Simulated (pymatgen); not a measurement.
# NiSe₂ seen with X-rays and with neutrons

Penroseite (NiSe₂) in the cubic space group Pa3̄; a = 5.963 Å. Both patterns were computed from this one structure by kinematic theory, for Cu Kα₁ radiation (1.5406 Å) and neutrons of 1.5402 Å (nuclear scattering alone). The axis d doesn’t depend on the wavelength, so lines of the same planes stand at the same place.

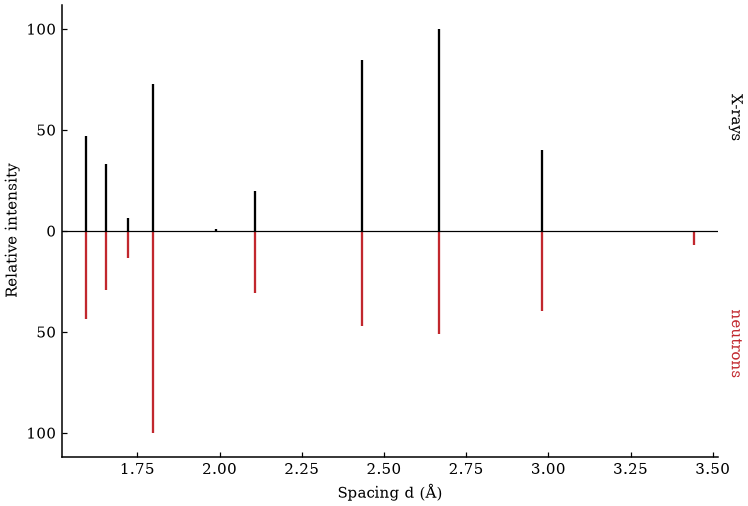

In the range that both cover, (210) (d = 2.667 Å) is the strongest line with X-rays and (311) (d = 1.798 Å) with neutrons. (311) goes from 73 % with X-rays to 100 % with neutrons. (210) goes from 100 % with X-rays to 51 % with neutrons. X-rays scatter from electrons, so Se with 34 of them outweighs Ni with 28, and the atoms' scattering falls off towards small d. Neutrons scatter from nuclei, without such a fall-off, and with scattering lengths that have nothing to do with the number of electrons: 8.0 fm for Se and 10.3 fm for Ni. The X-ray pattern was computed with the atoms at rest, the neutron pattern with B factors of 0.4 to 0.5 Å². Both patterns are scaled to their strongest line in the range shown; lines under about 0.5 % are missing.

Run times and hardware (pymatgen, NiSe2), all on 1 thread of Arm Neoverse V1, shared host:

| run | wall time |
| --- | --- |
| X-ray powder pattern | 1.4 s |
| neutron powder pattern | 1.4 s |
